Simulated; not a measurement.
# Refractive index and extinction of SnO₂

Cassiterite (SnO₂), space group P4₂/mnm (No. 136); a = 4.768 Å and c = 3.212 Å. The run used PBEsol, for independent particles, on a mesh of 6 × 6 × 8 k-points with the bands interpolated in between, with Gaussian lines of 0.17 eV full width. The curves follow from the dielectric function for the field across the optic axis.

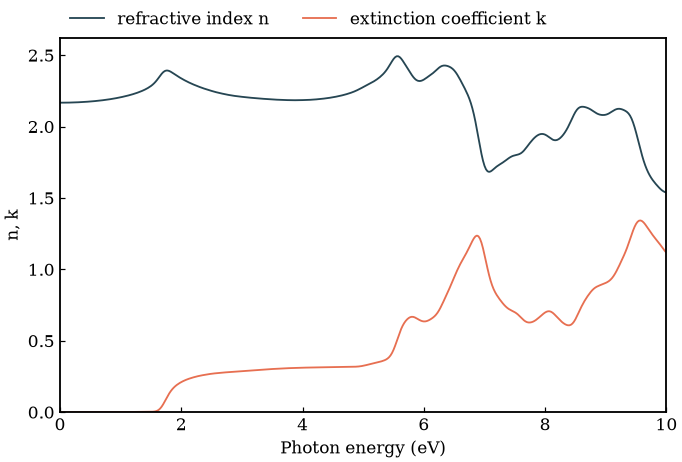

k, which sets how fast the wave dies away, is largest at 9.6 eV (1.34).

The attraction between electron and hole is left out; it would move strength to lower energies. Local fields are left out too. PBEsol as a rule gives too small a gap, so direct absorption probably starts at a higher energy in the real crystal. Spin–orbit coupling, sizeable for Sn, isn't included.

Unless a measurement is named, the values are calculated.

Measured cost: 49 s on 4 threads of Intel Xeon at 2.50GHz (Skylake/Cascade Lake), shared host (SCF, optical response and bands, PBEsol, SnO2, 6 atoms, k-mesh 5×5×7, cutoff 420 eV, dense mesh 6×6×8).
